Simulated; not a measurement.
# Geometry relaxation, with input and output: MnAu₂ (part 1 of 2)

System: MnAu₂ (I4/mmm, 3 atoms in the cell).
Method: DFT PBE, scalar-relativistic, plane waves, PAW, spin-polarised.

The structure derives from an entry of the Crystallography Open Database. Figures and captions count atoms from 1; the log counts them from 0 in places.

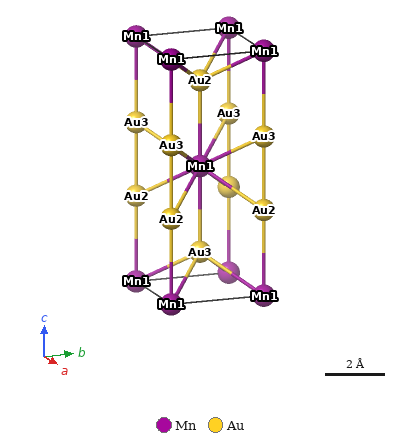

The starting structure (ball-and-stick view of the cell 2 times as large as that of the calculation, set on its symmetry axes, seen slightly off an axis; atoms are numbered from 1 in the order of the input). An atom can appear more than once, as a periodic image.

### The input
```yaml
crystal:
  lattice:
    - [-1.6815003735, 1.6815003735, 4.2960009542]
    - [1.6815003735, -1.6815003735, 4.2960009542]
    - [1.6815003735, 1.6815003735, -4.2960009542]
  atoms:
    - { symbol: Mn, position: [0.0, 0.0, 0.0], spin: 4.19 }
    - { symbol: Au, position: [0.35, 0.35, 0.0] }
    - { symbol: Au, position: [0.65, 0.65, 0.0] }
basis:
  ecutwfc: 420
  ecutrho_ratio: 4
kpoints:
  mp_grid: { grid: [14, 14, 14] }
hamiltonian:
  xc: pbe
scf:
  occupations: { method: gaussian, width: 0.05 }
  lower_state_search: "off"
output:
  forces: true
  stress: true
  eigenvalues: true
  populations: true
magnetization:
  spin_polarized: true
relax:
  f_tol: 0.02
  max_steps: 40
  cell: { stress_tol: 0.2, fix: [volume] }
checkpoint:
  read: start.run
  write: ck
  compress: false
  write_wavefunctions: false
  write_every: 100000
```

Machine: 4 threads of AMD EPYC (Zen 3), 32 GiB of memory available, shared host.

Launched with:
```bash
dft run input.yaml --threads 4 --pin off --max-ram 9216MiB --backend cpu --events-out ev --progress --plain --runs-dir out
```

### What the program printed
```
Warning: checkpoint.read: spin seed differs: saved e69e52eaf076…, current f3ffe4809c54…; the loaded state replaces the seed-built initial guess (but the starting_ns of a DFT+U solve that opens without the state's occupation matrices), so the run may converge into the producing seed's basin, or, where the symmetry group that follows from this deck's starting moments and starting_ns does not hold the saved magnetisation, lose that magnetisation at its first build. Where atoms have moved since the state was saved, this difference can also decide whether moments are moved with them. A self-consistent run of this deck without the state starts from its starting moments and, under a DFT+U term, its starting_ns
basis.fft_grid_basis auto: the FFT boxes are laid along the combinations [[1, 0, 1], [0, 1, 1], [0, 0, 1]] of the cell's own vectors, 3.363, 3.363 and 4.910 Å long. The dense box has 24×24×36 points. Along the cell's own vectors, as sized, it would have 36×36×36, 2.25 times as many. Of the 16 symmetry operations that the crystal satisfies within crystal.symmetry.tolerance (time reversal apart; of a slab, those that keep its plane) the dense box along the cell's own vectors carries 16, and the one as laid loses 12 of those. basis.fft_grid_basis: typed keeps the cell's own vectors: state it where this run's energies or levels are differenced outside the engine with another run's, or held beside a run that keeps those vectors.
Engine: dft, x86_64-unknown-linux-gnu
Pseudopotentials: kind: paw
Pseudopotential: Mn, paw, valence charge 15, recommended cutoff 420 eV (normal), Mn.paw
Pseudopotential: Au, paw, valence charge 19, recommended cutoff 420 eV (normal), Au.paw
Functional definition: PBE
  parameter kappa = 0.804
  parameter beta = 0.06672455060314922
  exchange = pbe_x(kappa = kappa, mu = beta*pi^2/3)
  correlation = pbe_c(beta = beta)
Crystal: 3 atoms, lattice volume = 48.587 Å³
Basis set: ecut = 420 eV, 963 PW (Γ), FFT grids on a1+a3, a2+a3, a3, exchange–correlation on 48×48×72 points (8 copies of the dense FFT grid, shifted against one another)
Bands: 35, of which v1, the nominal top of the filled ones, is band 27 counted from 1 (26 counted from 0)
Symmetry: 16 space group operations
Space group: I4/mmm (ITA 139), of the structure as read, at distance tolerance 3.6e-5 Å
Magnetic group: BNS 139.531 (UNI 1191), of the structure as read, at distance tolerance 3.6e-5 Å
k-points: 244 of 2744
Non-local potential: Mn, projectors of the file, l = 0: 3, l = 1: 2, l = 2: 3, l = 3: 1
Non-local potential: Au, projectors of the file, l = 0: 3, l = 1: 2, l = 2: 2, l = 3: 1
PAW form: soft (Blöchl's): semilocal exchange-correlation on the pseudo side does not see the compensation charge
PAW one-centre angular grid: Mn, 590 points (default); XC on 64 Gauss nodes
PAW one-centre angular grid: Au, 590 points (default); XC on 64 Gauss nodes
Initial density: read from a saved state, or passed on in memory by an earlier SCF of this step, an earlier step, the calling program or the single point that the run made first
Stability of the state it starts from, as read at its close in the collinear treatment: not read negative (Ritz values of 1 − χ₀K, real part plus size of imaginary part, from 0.95 to 1.0, by its mixing steps under the symmetry group of the SCF that read it); its run was given moments
Starting moments: Σ|m| = 4.19 μB on 1 of 3 sites; this step starts from the density that it was given
Initial wavefunctions: pseudopotential atomic-orbital guess
Functional: x = pbe(κ = 0.804, μ = 0.2195149727645171), c = pbe(β = 0.06672455060314922)
iter 1 solved again at ethr=1.50e-8 eV; its pass at ethr=3.10e-3 eV (dr2=7.92e-6 eV) is discarded
SCF iter   1: F=—  HF=-30197.585086 eV  |F-HF|=—  |Δ(HF+E_count)|=         —  Δρ=2.86e-6 (↑2.86e-6 ↓2.01e-6)  dr2=1.44e-8  dr2_m=1.49e-10  M=4.010 μB ∫|m|=4.266 μB  β_m=0.30  ethr=1.50e-8  ⟨swp⟩=3.2  Hψ=111266  notcnv=0
preconditioner: auto → Kerker (q_TF=auto, 2.768 Å⁻¹)  [metal: Δε(μ)=0.009 eV  Ē_g=10.139 eV  σ=0.050 eV  W_gap=0.10  n_scr=14 (ndim 8)  ℏωp=28.7 eV  f_vac=0.000  D(μ)=1.04/eV (n_scr^D=2)]
spin=Collinear: Kerker preconditioning applied to the charge; magnetization (m = ρ↑ − ρ↓) channel mixes plain (no charge-response kernel on spin).
SCF iter   2: F=-30197.585086 eV  HF=-30197.585086 eV  |F-HF|=1.38e-9  |Δ(HF+E_count)|=   2.33e-9  Δρ=8.46e-7 (↑8.46e-7 ↓7.08e-7)  dr2=1.99e-9  dr2_m=2.77e-11  M=4.010 μB ∫|m|=4.266 μB  ethr=2.72e-11  ⟨swp⟩=6.1  Hψ=62436  notcnv=0
SCF 1 converged in 2 iterations: F = -30197.585086 eV  dr2 = 1.99e-9
  greatest PAW one-centre occupation: 1.002 electrons in one spin orbital (limit 2), on the Mn atom at site 0 (counted from 0), in its partial waves of l = 1
relax step   1: F+E_penalty+E_count = -30197.58508618 eV  Δ(F+E_penalty+E_count) = +0.000e0 eV  max|allowed force component| = 2.124e0 eV/Å  Δτ_max = 0.0000 Å  P = +9.067 GPa  Ω = 48.587 Å³  fix = [volume]  reactions: volume +9.067 GPa  (2 SCF iters, dr2 threshold 1.00e-7 eV, accepted)
Basis set: ecut = 420 eV, 947 PW (Γ), FFT grids on a1+a3, a2+a3, a3, exchange–correlation on 48×48×72 points (8 copies of the dense FFT grid, shifted against one another)
Initial density: handed on by an earlier stage of this run
Initial wavefunctions: those handed on with the density
iter 1 solved again at ethr=3.11e-4 eV; its pass at ethr=3.10e-3 eV (dr2=1.65e-1 eV) is discarded
SCF iter   1: F=—  HF=-30197.744542 eV  |F-HF|=—  |Δ(HF+E_count)|=         —  Δρ=1.03e-2 (↑7.21e-3 ↓1.03e-2)  dr2=1.65e-1  dr2_m=2.25e-3  M=3.978 μB ∫|m|=4.258 μB  β_m=0.30  ethr=3.11e-4  ⟨swp⟩=1.7  Hψ=79389  notcnv=0
preconditioner: auto → Kerker (q_TF=auto, 2.768 Å⁻¹)  [metal: Δε(μ)=0.009 eV  Ē_g=10.115 eV  σ=0.050 eV  W_gap=0.10  n_scr=14 (ndim 8)  ℏωp=28.7 eV  f_vac=0.000  D(μ)=1.10/eV (n_scr^D=10)]
spin=Collinear: Kerker preconditioning applied to the charge; magnetization (m = ρ↑ − ρ↓) channel mixes plain (no charge-response kernel on spin).
SCF iter   2: F=—  HF=-30197.724774 eV  |F-HF|=—  |Δ(HF+E_count)|=   1.98e-2  Δρ=7.69e-3 (↑5.43e-3 ↓7.69e-3)  dr2=9.30e-2  dr2_m=1.29e-3  M=3.977 μB ∫|m|=4.259 μB  β_m=0.65  ethr=3.11e-4  ⟨swp⟩=1.4  Hψ=17581  notcnv=0
SCF iter   3: F=—  HF=-30197.700944 eV  |F-HF|=—  |Δ(HF+E_count)|=   2.38e-2  Δρ=8.03e-4 (↑7.07e-4 ↓8.03e-4)  dr2=7.73e-4  dr2_m=8.34e-6  M=3.976 μB ∫|m|=4.264 μB  β_m=0.79  ethr=1.75e-4  ⟨swp⟩=2.1  Hψ=28210  notcnv=0
SCF iter   4: F=—  HF=-30197.701119 eV  |F-HF|=—  |Δ(HF+E_count)|=   1.75e-4  Δρ=9.10e-4 (↑9.10e-4 ↓6.28e-4)  dr2=9.02e-4  dr2_m=1.33e-5  M=3.975 μB ∫|m|=4.263 μB  β_m=0.79  ethr=1.46e-6  ⟨swp⟩=2.0  Hψ=29812  notcnv=0  defer=5
SCF iter   5: F=—  HF=-30197.700975 eV  |F-HF|=—  |Δ(HF+E_count)|=   1.44e-4  Δρ=1.28e-4 (↑1.11e-4 ↓1.28e-4)  dr2=3.52e-5  dr2_m=1.80e-7  M=3.976 μB ∫|m|=4.264 μB  β_m=0.83  ethr=1.46e-6  ⟨swp⟩=2.0  Hψ=27021  notcnv=0  defer=5
SCF iter   6: F=—  HF=-30197.700967 eV  |F-HF|=—  |Δ(HF+E_count)|=   8.37e-6  Δρ=4.05e-5 (↑3.76e-5 ↓4.05e-5)  dr2=2.64e-6  dr2_m=2.64e-8  M=3.976 μB ∫|m|=4.264 μB  β_m=0.91  ethr=6.63e-8  ⟨swp⟩=2.2  Hψ=23848  notcnv=0  defer=5
iter 7 did not close the SCF: its close was put off until two iterations running show no level that it waits for move by more than its bar (scf_convergence_deferred on its scf_iter line)
SCF iter   7: F=-30197.700967 eV  HF=-30197.700967 eV  |F-HF|=3.62e-8  |Δ(HF+E_count)|=   2.13e-8  Δρ=8.62e-6 (↑8.50e-6 ↓8.62e-6)  dr2=1.16e-7  dr2_m=4.00e-10  M=3.976 μB ∫|m|=4.264 μB  β_m=0.90  ethr=5.66e-10  ⟨swp⟩=5.7  Hψ=72592  notcnv=0
iter 8 did not close the SCF: its close was put off until two iterations running show no level that it waits for move by more than its bar (scf_convergence_deferred on its scf_iter line)
SCF iter   8: F=-30197.700967 eV  HF=-30197.700967 eV  |F-HF|=1.09e-10  |Δ(HF+E_count)|=   1.24e-9  Δρ=2.82e-6 (↑2.82e-6 ↓2.41e-6)  dr2=8.19e-9  dr2_m=4.95e-10  M=3.976 μB ∫|m|=4.264 μB  β_m=0.95  ethr=2.18e-10  ⟨swp⟩=1.7  Hψ=49603  notcnv=0
SCF iter   9: F=-30197.700967 eV  HF=-30197.700967 eV  |F-HF|=5.09e-11  |Δ(HF+E_count)|=   1.71e-9  Δρ=6.13e-7 (↑5.54e-7 ↓6.13e-7)  dr2=4.86e-10  dr2_m=2.84e-12  M=3.976 μB ∫|m|=4.264 μB  ethr=1.55e-11  ⟨swp⟩=1.3  Hψ=43628  notcnv=0
SCF 2 converged in 9 iterations: F = -30197.700967 eV  dr2 = 4.86e-10
relax step   2: F+E_penalty+E_count = -30197.70096664 eV  Δ(F+E_penalty+E_count) = -1.159e-1 eV  max|allowed force component| = 1.060e0 eV/Å  Δτ_max = 0.1576 Å  P = +6.751 GPa  Ω = 48.587 Å³  fix = [volume]  reactions: volume +6.751 GPa  (9 SCF iters, dr2 threshold 3.00e-7 eV, accepted)
Basis set: ecut = 420 eV, 955 PW (Γ), FFT grids on a1+a3, a2+a3, a3, exchange–correlation on 48×48×72 points (8 copies of the dense FFT grid, shifted against one another)
iter 1 solved again at ethr=3.91e-5 eV; its pass at ethr=3.10e-3 eV (dr2=2.07e-2 eV) is discarded
SCF iter   1: F=—  HF=-30197.777579 eV  |F-HF|=—  |Δ(HF+E_count)|=         —  Δρ=3.93e-3 (↑2.77e-3 ↓3.93e-3)  dr2=2.21e-2  dr2_m=3.86e-4  M=3.994 μB ∫|m|=4.269 μB  β_m=0.30  ethr=3.91e-5  ⟨swp⟩=1.9  Hψ=78782  notcnv=0
preconditioner: auto → Kerker (q_TF=auto, 2.768 Å⁻¹)  [metal: Δε(μ)=0.008 eV  Ē_g=10.109 eV  σ=0.050 eV  W_gap=0.09  n_scr=14 (ndim 8)  ℏωp=28.7 eV  f_vac=0.000  D(μ)=1.02/eV (n_scr^D=2)]
spin=Collinear: Kerker preconditioning applied to the charge; magnetization (m = ρ↑ − ρ↓) channel mixes plain (no charge-response kernel on spin).
SCF iter   2: F=—  HF=-30197.774825 eV  |F-HF|=—  |Δ(HF+E_count)|=   2.75e-3  Δρ=2.92e-3 (↑2.07e-3 ↓2.92e-3)  dr2=1.22e-2  dr2_m=2.14e-4  M=3.994 μB ∫|m|=4.269 μB  β_m=0.65  ethr=3.91e-5  ⟨swp⟩=1.0  Hψ=17080  notcnv=0
SCF iter   3: F=—  HF=-30197.771665 eV  |F-HF|=—  |Δ(HF+E_count)|=   3.16e-3  Δρ=2.61e-4 (↑2.44e-4 ↓2.61e-4)  dr2=5.36e-5  dr2_m=1.21e-6  M=3.995 μB ∫|m|=4.269 μB  β_m=0.81  ethr=2.30e-5  ⟨swp⟩=2.0  Hψ=27580  notcnv=0
SCF iter   4: F=—  HF=-30197.771692 eV  |F-HF|=—  |Δ(HF+E_count)|=   2.67e-5  Δρ=2.47e-4 (↑2.47e-4 ↓1.82e-4)  dr2=7.64e-5  dr2_m=9.86e-7  M=3.995 μB ∫|m|=4.269 μB  β_m=0.81  ethr=1.01e-7  ⟨swp⟩=2.0  Hψ=29420  notcnv=0
SCF iter   5: F=—  HF=-30197.771681 eV  |F-HF|=—  |Δ(HF+E_count)|=   1.10e-5  Δρ=7.45e-5 (↑7.45e-5 ↓6.26e-5)  dr2=7.29e-6  dr2_m=7.92e-8  M=3.995 μB ∫|m|=4.269 μB  β_m=0.74  ethr=1.01e-7  ⟨swp⟩=2.0  Hψ=24921  notcnv=0
SCF iter   6: F=—  HF=-30197.771680 eV  |F-HF|=—  |Δ(HF+E_count)|=   7.11e-7  Δρ=1.82e-5 (↑1.77e-5 ↓1.82e-5)  dr2=5.00e-7  dr2_m=4.92e-9  M=3.995 μB ∫|m|=4.269 μB  β_m=0.87  ethr=1.38e-8  ⟨swp⟩=1.6  Hψ=18362  notcnv=0
SCF iter   7: F=-30197.771680 eV  HF=-30197.771680 eV  |F-HF|=8.99e-9  |Δ(HF+E_count)|=   5.15e-8  Δρ=4.46e-6 (↑3.66e-6 ↓4.46e-6)  dr2=3.66e-8  dr2_m=2.79e-10  M=3.995 μB ∫|m|=4.269 μB  ethr=5.66e-10  ⟨swp⟩=4.4  Hψ=57582  notcnv=0
SCF 3 converged in 7 iterations: F = -30197.771680 eV  dr2 = 3.66e-8
relax step   3: F+E_penalty+E_count = -30197.77168034 eV  Δ(F+E_penalty+E_count) = -7.071e-2 eV  max|allowed force component| = 2.045e-1 eV/Å  Δτ_max = 0.0572 Å  P = +6.029 GPa  Ω = 48.587 Å³  energy of the carried Pulay correction = +7.071e-18 eV  fix = [volume]  reactions: volume +6.029 GPa  (7 SCF iters, dr2 threshold 3.00e-7 eV, accepted)
iter 1 solved again at ethr=1.74e-6 eV; its pass at ethr=3.10e-3 eV (dr2=9.22e-4 eV) is discarded
SCF iter   1: F=—  HF=-30197.774299 eV  |F-HF|=—  |Δ(HF+E_count)|=         —  Δρ=7.36e-4 (↑5.11e-4 ↓7.36e-4)  dr2=8.17e-4  dr2_m=1.42e-5  M=3.995 μB ∫|m|=4.268 μB  β_m=0.30  ethr=1.74e-6  ⟨swp⟩=2.0  Hψ=77255  notcnv=0
preconditioner: auto → Kerker (q_TF=auto, 2.768 Å⁻¹)  [metal: Δε(μ)=0.002 eV  Ē_g=10.114 eV  σ=0.050 eV  W_gap=0.02  n_scr=14 (ndim 8)  ℏωp=28.7 eV  f_vac=0.000  D(μ)=0.99/eV (n_scr^D=2)]
spin=Collinear: Kerker preconditioning applied to the charge; magnetization (m = ρ↑ − ρ↓) channel mixes plain (no charge-response kernel on spin).
SCF iter   2: F=—  HF=-30197.774201 eV  |F-HF|=—  |Δ(HF+E_count)|=   9.82e-5  Δρ=5.35e-4 (↑3.84e-4 ↓5.35e-4)  dr2=4.37e-4  dr2_m=7.96e-6  M=3.995 μB ∫|m|=4.268 μB  β_m=0.65  ethr=1.54e-6  ⟨swp⟩=1.0  Hψ=17080  notcnv=0
SCF iter   3: F=—  HF=-30197.774088 eV  |F-HF|=—  |Δ(HF+E_count)|=   1.13e-4  Δρ=1.58e-4 (↑1.58e-4 ↓1.22e-4)  dr2=3.42e-5  dr2_m=4.27e-7  M=3.995 μB ∫|m|=4.268 μB  β_m=0.55  ethr=8.25e-7  ⟨swp⟩=2.0  Hψ=23968  notcnv=0
SCF iter   4: F=—  HF=-30197.774073 eV  |F-HF|=—  |Δ(HF+E_count)|=   1.53e-5  Δρ=3.47e-5 (↑2.94e-5 ↓3.47e-5)  dr2=1.71e-6  dr2_m=1.64e-8  M=3.995 μB ∫|m|=4.269 μB  β_m=0.65  ethr=6.46e-8  ⟨swp⟩=2.2  Hψ=26764  notcnv=0
SCF iter   5: F=-30197.774073 eV  HF=-30197.774073 eV  |F-HF|=3.14e-8  |Δ(HF+E_count)|=   1.30e-7  Δρ=1.40e-5 (↑1.13e-5 ↓1.40e-5)  dr2=1.53e-7  dr2_m=3.35e-9  M=3.995 μB ∫|m|=4.269 μB  ethr=5.66e-10  ⟨swp⟩=5.5  Hψ=72316  notcnv=0
SCF 4 converged in 5 iterations: F = -30197.774073 eV  dr2 = 1.53e-7
relax step   4: F+E_penalty+E_count = -30197.77407321 eV  Δ(F+E_penalty+E_count) = -2.393e-3 eV  max|allowed force component| = 4.722e-3 eV/Å  Δτ_max = 0.0103 Å  P = +6.084 GPa  Ω = 48.587 Å³  energy of the carried Pulay correction = -1.061e-17 eV  fix = [volume]  reactions: volume +6.084 GPa  (5 SCF iters, dr2 threshold 3.00e-7 eV, accepted)
Initial wavefunctions: pseudopotential atomic-orbital guess (no wavefunctions were taken with the density)
iter 1 solved again at ethr=5.36e-9 eV; its pass at ethr=3.10e-3 eV (dr2=2.84e-6 eV) is discarded
SCF iter   1: F=—  HF=-30197.774065 eV  |F-HF|=—  |Δ(HF+E_count)|=         —  Δρ=5.11e-5 (↑5.11e-5 ↓5.11e-5)  dr2=2.92e-7  dr2_m=6.39e-9  M=3.995 μB ∫|m|=4.269 μB  β_m=0.30  ethr=5.36e-9  ⟨swp⟩=3.8  Hψ=115378  notcnv=0
preconditioner: auto → Kerker (q_TF=auto, 2.768 Å⁻¹)  [metal: Δε(μ)=0.003 eV  Ē_g=10.115 eV  σ=0.050 eV  W_gap=0.04  n_scr=14 (ndim 8)  ℏωp=28.7 eV  f_vac=0.000  D(μ)=0.98/eV (n_scr^D=2)]
spin=Collinear: Kerker preconditioning applied to the charge; magnetization (m = ρ↑ − ρ↓) channel mixes plain (no charge-response kernel on spin).
SCF iter   2: F=—  HF=-30197.774072 eV  |F-HF|=—  |Δ(HF+E_count)|=   7.15e-6  Δρ=3.62e-5 (↑3.62e-5 ↓3.62e-5)  dr2=1.54e-7  dr2_m=3.25e-9  M=3.995 μB ∫|m|=4.269 μB  β_m=0.65  ethr=5.50e-10  ⟨swp⟩=1.0  Hψ=17081  notcnv=0
SCF iter   3: F=—  HF=-30197.774079 eV  |F-HF|=—  |Δ(HF+E_count)|=   7.08e-6  Δρ=2.36e-6 (↑2.36e-6 ↓2.24e-6)  dr2=1.01e-8  dr2_m=2.86e-11  M=3.995 μB ∫|m|=4.269 μB  β_m=0.63  ethr=2.91e-10  ⟨swp⟩=2.3  Hψ=25292  notcnv=0
SCF iter   4: F=—  HF=-30197.774079 eV  |F-HF|=—  |Δ(HF+E_count)|=   1.24e-7  Δρ=1.41e-6 (↑1.41e-6 ↓1.20e-6)  dr2=3.44e-9  dr2_m=3.51e-11  M=3.995 μB ∫|m|=4.269 μB  β_m=0.78  ethr=1.90e-11  ⟨swp⟩=2.0  Hψ=21573  notcnv=0
SCF iter   5: F=—  HF=-30197.774079 eV  |F-HF|=—  |Δ(HF+E_count)|=  6.55e-10  Δρ=5.73e-7 (↑5.73e-7 ↓4.89e-7)  dr2=5.26e-10  dr2_m=6.77e-12  M=3.995 μB ∫|m|=4.269 μB  β_m=0.73  ethr=6.50e-12  ⟨swp⟩=2.4  Hψ=23414  notcnv=0
SCF iter   6: F=-30197.774079 eV  HF=-30197.774079 eV  |F-HF|=2.55e-11  |Δ(HF+E_count)|=  3.64e-11  Δρ=2.00e-7 (↑2.00e-7 ↓1.30e-7)  dr2=4.75e-11  dr2_m=1.49e-12  M=3.995 μB ∫|m|=4.269 μB  ethr=1.00e-12  ⟨swp⟩=3.1  Hψ=45045  notcnv=0
SCF 5 converged in 6 iterations: F = -30197.774079 eV  dr2 = 4.75e-11
relax step   5: F+E_penalty+E_count = -30197.77407895 eV  Δ(F+E_penalty+E_count) = -5.734e-6 eV  max|allowed force component| = 4.748e-3 eV/Å  Δτ_max = 0.0000 Å  P = +6.084 GPa  Ω = 48.587 Å³  fix = [volume]  reactions: volume +6.084 GPa  stress off target by 1.62e-1 GPa on what of the cell is left free  SCF on the basis re-selected at this cell (its energy is not comparable with the rows above)  (6 SCF iters)
```

Run time: the PBE fixed-volume relaxation behind this (3 atoms in its input) needed 43 s on 4 threads of AMD EPYC 7R43 (Zen 3). The machine was shared, so the time is rough. The program was a development build.
